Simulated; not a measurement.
System: Ti₃O₄, space group I4/mmm, 7 atoms in the primitive cell.

```xyz
7
Lattice="-2.0659 2.0659 4.0891 2.0659 -2.0659 4.0891 2.0659 2.0659 -4.0891" Properties=species:S:1:pos:R:3 pbc="T T T"
Ti    0.0000    2.0659    2.0446
Ti    0.0000    0.0000    4.0891
Ti    2.0659    0.0000    2.0446
O     0.0000    0.0000    6.1818
O     0.0000    2.0659    0.0000
O     0.0000    0.0000    1.9964
O     2.0659    0.0000    0.0000
```

Level of theory: LDA, built-in PAW, no spin polarisation, no spin-orbit coupling, 9×9×9 k mesh, 420 eV cutoff, Fermi-Dirac smearing of 0.05 eV.

What does the calculation give for the electronic structure? The path is Γ–X–Y–Σ–Γ–Z–Σ1–N–P–Y1–Z|X–P.

A metal: 4 bands cross the Fermi level along this path. Bands cross the Fermi level on Γ–X, X–Y, Y–Σ, Σ–Γ, Γ–Z, Z–Σ1, Σ1–N, N–P, P–Y1 and Y1–Z, and not on X–P. At N the nearest levels lie 1.15 eV below and 0.23 eV above the Fermi level.

Semilocal functionals often make such compounds metallic where correlation or magnetic order opens a gap, which also shifts bond lengths. The PAW data sets were made with another functional. The cell is at −13 GPa in this functional. The cell comes from a database of computed structures, and whether it is the stable form of this composition wasn't checked. Bands are joined in order of energy, so crossings between the computed points show as kinks or gaps. In reduced coordinates of the cell that was run, X is (0, 0, 0.5), Y is (−0.128, 0.128, 0.5), Σ is (−0.314, 0.314, 0.314), Z is (0.5, 0.5, −0.5), Σ1 is (0.314, 0.686, −0.314), N is (0, 0.5, 0), P is (0.25, 0.25, 0.25) and Y1 is (0.5, 0.5, −0.128).

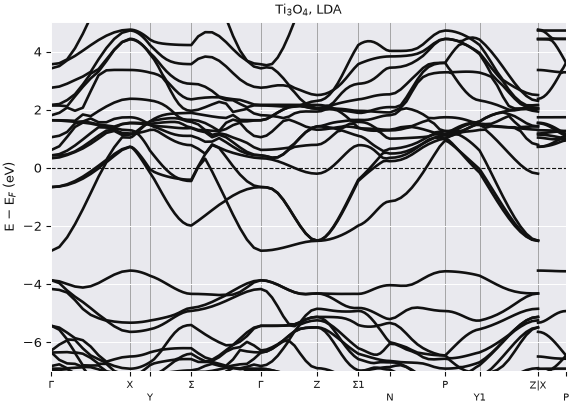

Band structure. Energies are counted from the Fermi level.

Cost: the LDA band structure behind this (7 atoms in its input) needed 46 s of wall time on 4 threads of Intel Xeon at 2.5 GHz (Skylake/Cascade Lake), with a peak memory of 0.53 GiB. Command: `dft run input.yaml --threads 4 --pin off --max-ram 11264MiB --backend cpu --events-out ev --progress --plain --runs-dir out`. The host was shared, and the program was a development build.
